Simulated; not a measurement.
AlB2H2SOF (charge +1): single-point calculation

The run: single-point calculation of AlB2H2SOF, charge +1, multiplicity 2. Method and program: UKS revPBE0-d3bjatm/ANO-RCC-VTZP.

Some settings of this run were made unusual or wrong on purpose. The geometry was changed on purpose from one at this level: PBE0-D4/def2-TZVP.

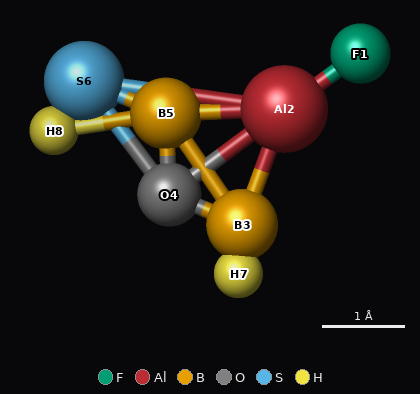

Fig. 1: The structure as given in the input (ball-and-stick view, seen at a tilt; atoms are numbered from 1 in the order of the input). Sticks mark near contacts.

### Outcome

```json
{"quantity": "outcome", "value": "converged"}
{"quantity": "total energy", "value": "−23525.2873 eV"}
{"quantity": "mean-field energy", "value": "−23524.7797 eV"}
{"quantity": "dispersion energy", "value": "−0.5076 eV"}
{"quantity": "⟨S²⟩", "value": "0.759"}
{"quantity": "SCF solution under orbital rotations", "value": "stable"}
{"quantity": "hardware", "value": "4 threads of Arm Neoverse V1, 23 GiB of memory available, shared host"}
{"quantity": "wall time", "value": "78 s (CPU time 5.1 min)"}
{"quantity": "peak memory", "value": "1.8 GiB"}
```

### What went wrong

The input was spoiled on purpose: squeeze. The run converged all the same; its numbers are those of the faulty input and shouldn't be used.

### Input
```yaml
crystal:
  periodic: [false, false, false]
  atoms:
    - {symbol: F, position_ang: [-0.037711, 2.306207, -0.133926]}
    - {symbol: Al, position_ang: [0.100673, 1.167331, -0.028058]}
    - {symbol: B, position_ang: [1.059536, 0.051281, 0.283259]}
    - {symbol: O, position_ang: [0.332483, -0.568497, 0.112744]}
    - {symbol: B, position_ang: [-0.528195, -0.141957, -0.124562]}
    - {symbol: S, position_ang: [-1.312979, -0.858825, -0.388557]}
    - {symbol: H, position_ang: [1.544093, -0.266067, 0.432276]}
    - {symbol: H, position_ang: [-0.979236, -1.462040, -0.238844]}
basis:
  gaussian: {orbitals: ANO-RCC-VTZP}
total_charge: 1
magnetization: {spin_polarized: true, initial_magnetization: 1}
hamiltonian: {xc: {name: revPBE0}, dispersion: d3bjatm}
accuracy: high
```

Launch command:
```bash
dft run in.yaml --threads 4 --pin off --events-out ev --progress --plain --max-ram 10444MiB
```

### Output
```
Functional definition: revPBE0
  name "revPBE0"
  cite "Zhang & Yang, Phys. Rev. Lett. 80, 890 (1998) doi:10.1103/PhysRevLett.80.890"
  cite "Adamo & Barone, J. Chem. Phys. 110, 6158 (1999) doi:10.1063/1.478522"
  cite "Perdew, Burke & Ernzerhof, Phys. Rev. Lett. 77, 3865 (1996) doi:10.1103/PhysRevLett.77.3865"
  parameter a = 0.25
  parameter kappa = 1.245
  parameter beta = 0.06672455060314922
  exchange = (1 - a)*pbe_x(kappa = kappa, mu = beta*pi^2/3) + a*exact_x
  correlation = pbe_c(beta = beta)
3870 factors; integrals over basis functions are off by at most 3.4e-9 eV
mean field evaluation 1: about -23481.7005 eV, gradient 1.1e2 eV
mean field evaluation 2: about -23311.3090 eV, gradient 2.1e2 eV
mean field evaluation 4: about -23519.4628 eV, gradient 3.4e1 eV
mean field evaluation 8: about -23524.2105 eV, gradient 4.6e-1 eV
mean field evaluation 16: about -23524.7797 eV, gradient 3.2e-2 eV
mean field evaluation 32: about -23524.7797 eV, gradient 5.3e-7 eV
mean field -23524.77972449 eV, -864.5197092067 hartree, gradient 6.4e-8 eV, S^2 0.758626; 2 other end points of the search recorded, 0 dependent functions left out
reference -23524.77973032 eV, -864.5197094208 hartree; 29, 28 occupied and 187, 188 virtual orbitals, 3870 factors
Total energy: -23525.28731593 eV, -864.5383628481 hartree
Relativity: scalar
```
